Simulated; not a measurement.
# Ag on the Sr site in SrO: how the atoms around it move

Ag on the Sr site in SrO, a crystal with space group Fm3̄m: neutral, in a supercell of 54 atoms whose total spin moment was set to 1 μB. The atoms were relaxed with r²SCAN.

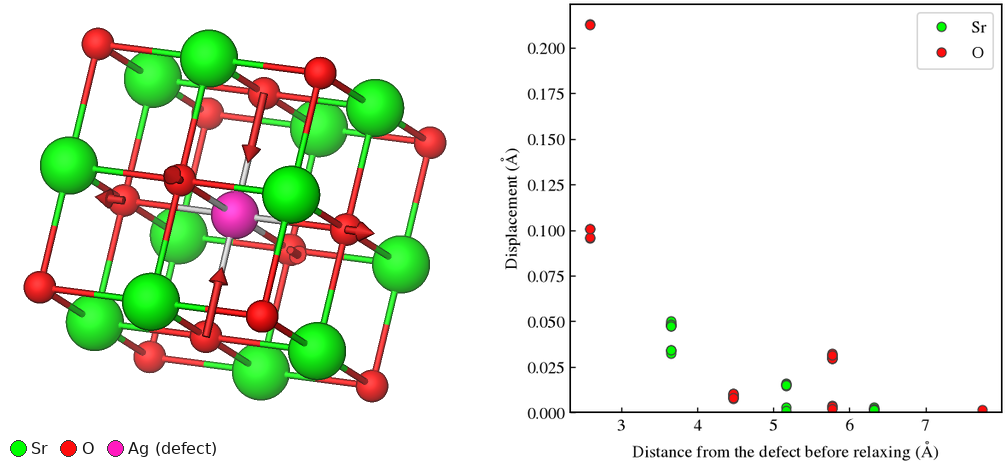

Left: the surroundings of the defect before relaxing, with arrows 7 times as long as the displacements. Right: how far each other atom moves.

The nearest neighbours of the Ag atom are six O. Some of them move toward it and others away: O from 2.58 Å to 2.37–2.68 Å. The largest displacement of another atom is 0.21 Å; beyond 5.5 Å, half the shortest distance between a defect and its periodic image, no atom moves by more than 0.04 Å.

Run time: 9.6 min on 4 threads of Arm Neoverse V1, shared host (relaxation of atoms, r2SCAN, spin-polarised, Sr26AgO27, 54 atoms, k-mesh 1×1×1, cutoff 500 eV).
